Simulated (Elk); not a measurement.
**Energy of HfMo along an even scaling of the cell**

System: HfMo (2 atoms in the cell).
Method: Kohn-Sham DFT of a periodic cell, PBE, APW+lo converged, no spin polarisation (Elk 11.2.3 (patched build)).

The 6 runs differ only in the geometry, by an even scaling of the cell at fixed fractional positions. The structure derives from a Materials Project entry.

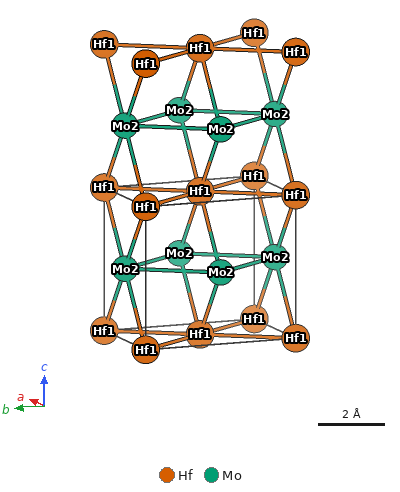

Figure 1. The structure of run 4 (ball-and-stick view of the cell 2 times as large as that of the calculation, set on its symmetry axes, repeated 1 × 1 × 2, seen at an oblique angle; atoms are numbered from 1 in the order of the input).

### The input (elk.in) of run 4
```
tasks
  0

xctype
  20

rgkmax
  10.0

gmaxvr
  20.0

lmaxapw
  10

lmaxo
  8

nrmtscf
  1.5

nxlo
  2

lorbcnd
  .true.

nempty
  8

epspot
  1e-06

epsengy
  1e-05

maxscl
  120

stype
  3

swidth
  0.001837466

tforce
  .true.

sppath
  './'

avec
  3.17903220460 -4.70322867183 0.00000000000
  3.17903220460 4.70322867183 0.00000000000
  0.00000000000 0.00000000000 8.45928768297

atoms
  2
  'Hf.in'
  1
  0.0000000000 0.0000000000 0.0000000000   0.000 0.000 0.000
  'Mo.in'
  1
  0.5000000000 0.5000000000 0.5000000000   0.000 0.000 0.000

ngridk
  10 10 6
```

### Species file Hf.in of run 4
```
 'Hf'                                       : spsymb
 'hafnium'                                  : spname
  -72.0000                                  : spzn
   325367.3659                              : spmass
  0.235702E-06    2.5500    52.7922    700    : rminsp, rmt, rmaxsp, nrmt
  21                                        : nstsp
   1   0   1   2.00000  T                   : nsp, lsp, ksp, occsp, spcore
   2   0   1   2.00000  T
   2   1   1   2.00000  T
   2   1   2   4.00000  T
   3   0   1   2.00000  T
   3   1   1   2.00000  T
   3   1   2   4.00000  T
   3   2   2   4.00000  T
   3   2   3   6.00000  T
   4   0   1   2.00000  T
   4   1   1   2.00000  T
   4   1   2   4.00000  T
   4   2   2   4.00000  T
   4   2   3   6.00000  T
   4   3   3   6.00000  F
   4   3   4   8.00000  F
   5   0   1   2.00000  F
   5   1   1   2.00000  F
   5   1   2   4.00000  F
   5   2   2   2.00000  F
   6   0   1   2.00000  F
   1                                        : apword
    0.1500   0  F                           : apwe0, apwdm, apwve
   0                                        : nlx
   7                                        : nlorb
   0   2                                    : lorbl, lorbord
    0.1500   0  F                           : lorbe0, lorbdm, lorbve
    0.1500   1  F
   1   2                                    : lorbl, lorbord
    0.1500   0  F                           : lorbe0, lorbdm, lorbve
    0.1500   1  F
   2   2                                    : lorbl, lorbord
    0.1500   0  F                           : lorbe0, lorbdm, lorbve
    0.1500   1  F
   3   2                                    : lorbl, lorbord
    0.1500   0  F                           : lorbe0, lorbdm, lorbve
    0.1500   1  F
   3   2                                    : lorbl, lorbord
    0.1500   0  F                           : lorbe0, lorbdm, lorbve
   -0.5852   0  T
   0   2                                    : lorbl, lorbord
    0.1500   0  F                           : lorbe0, lorbdm, lorbve
   -2.4529   0  T
   1   2                                    : lorbl, lorbord
    0.1500   0  F                           : lorbe0, lorbdm, lorbve
   -1.2221   0  T
```

### Species file Mo.in of run 4
```
 'Mo'                                       : spsymb
 'molybdenum'                               : spname
  -42.0000                                  : spzn
   174887.9214                              : spmass
  0.308607E-06    2.3700    48.6428    600    : rminsp, rmt, rmaxsp, nrmt
  15                                        : nstsp
   1   0   1   2.00000  T                   : nsp, lsp, ksp, occsp, spcore
   2   0   1   2.00000  T
   2   1   1   2.00000  T
   2   1   2   4.00000  T
   3   0   1   2.00000  T
   3   1   1   2.00000  T
   3   1   2   4.00000  T
   3   2   2   4.00000  T
   3   2   3   6.00000  T
   4   0   1   2.00000  F
   4   1   1   2.00000  F
   4   1   2   4.00000  F
   4   2   2   3.00000  F
   4   2   3   2.00000  F
   5   0   1   1.00000  F
   1                                        : apword
    0.1500   0  F                           : apwe0, apwdm, apwve
   0                                        : nlx
   6                                        : nlorb
   0   2                                    : lorbl, lorbord
    0.1500   0  F                           : lorbe0, lorbdm, lorbve
    0.1500   1  F
   1   2                                    : lorbl, lorbord
    0.1500   0  F                           : lorbe0, lorbdm, lorbve
    0.1500   1  F
   2   2                                    : lorbl, lorbord
    0.1500   0  F                           : lorbe0, lorbdm, lorbve
    0.1500   1  F
   0   2                                    : lorbl, lorbord
    0.1500   0  F                           : lorbe0, lorbdm, lorbve
   -2.3643   0  T
   1   2                                    : lorbl, lorbord
    0.1500   0  F                           : lorbe0, lorbdm, lorbve
   -1.3863   0  T
   2   2                                    : lorbl, lorbord
    0.1500   0  F                           : lorbe0, lorbdm, lorbve
   -0.1404   0  T
```

Command:
```bash
OMP_NUM_THREADS=4 elk
```

Run 5 differs from it as follows:
```diff
-  3.17903220460 -4.70322867183 0.00000000000
-  3.17903220460 4.70322867183 0.00000000000
-  0.00000000000 0.00000000000 8.45928768297
+  3.19967584925 -4.73376997363 0.00000000000
+  3.19967584925 4.73376997363 0.00000000000
+  0.00000000000 0.00000000000 8.51421966152
```

### Results, with one run withheld

```csv
run,volume per atom (Å³),"free energy per atom, from the lowest run given (meV)"
1,17.273,34.07
2,17.640,13.14
3,18.008,1.01
4,18.743,0.00
5,19.110,?
6,19.478,25.47
```

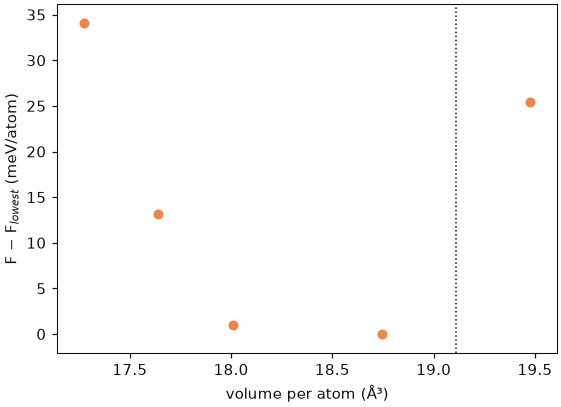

Figure 2. Free energy per atom of the runs given; the dotted line marks run 5.

What should run 5 give?

A cubic polynomial in V^(−2/3) (the Birch–Murnaghan form), fitted to the 5 runs given, misses them by at most 0.01 meV per atom. With x = V^(−2/3) − 0.14453 Å⁻², it reads F = −2.1035 + 2023 x + 9.8629e+05 x² − 6.6675e+05 x³ (meV per atom). At run 5 it gives 9.72 meV per atom, and the run itself gives 9.75. The fit has its minimum at 18.395 Å³ per atom, where V d²F/dV² gives 158 GPa. Cell shape and fractional positions are held, so this is the stiffness under even scaling; the relaxed bulk modulus wasn't computed.

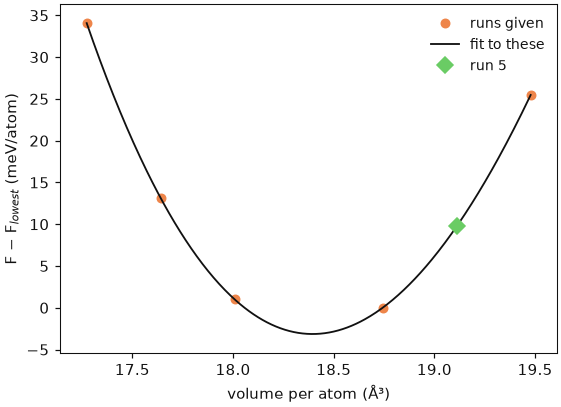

Figure 3. The fit and the withheld run.

### End of the output (run 5)
```
[...]

Charges :
 core                        :    74.00000000
 valence                     :    40.00000000
 interstitial                :    4.321274021
 muffin-tins (core leakage)
  species : 1 (Hf)
   atom 1                    :    69.93222907     (  0.1213941928E-05)
  species : 2 (Mo)
   atom 1                    :    39.74649691     (  0.8070857476E-06)
 total in muffin-tins        :    109.6787260
 total calculated charge     :    114.0002406
 total charge                :    114.0000000
 error                       :   0.2405944857E-03

┌──────────────────────────────┐
│ Self-consistent loop stopped │
└──────────────────────────────┘

Wrote STATE.OUT

Warning : forces can be off the total's slope at a low rgkmax or by a GGA

Forces :
 species :    1 (Hf)
  atom :    1
   Hellmann-Feynman          :     0.00000000    0.00000000    0.00000000
   IBS                       :     0.00000000    0.00000000    0.00000000
   total force               :     0.00000000    0.00000000    0.00000000
   total magnitude           :     0.00000000
 species :    2 (Mo)
  atom :    1
   Hellmann-Feynman          :     0.00000000    0.00000000    0.00000000
   IBS                       :     0.00000000    0.00000000    0.00000000
   total force               :     0.00000000    0.00000000    0.00000000
   total magnitude           :     0.00000000
```

Warnings of the run: forces can be off the total's slope: 2 to 8 per cent in diamond at rgkmax 7 and under, 4e-4 Ha/bohr in iron by PBE: check them with a larger rgkmax. Spin–orbit coupling is left out, which matters for Hf.

Time and hardware: 6 timed runs behind this (PBE equation of state; inputs of 2 atoms) took 73 to 85 s of wall time each (median 74 s), on 4 threads of Arm Neoverse V2. The hosts were shared, so the times are rough.
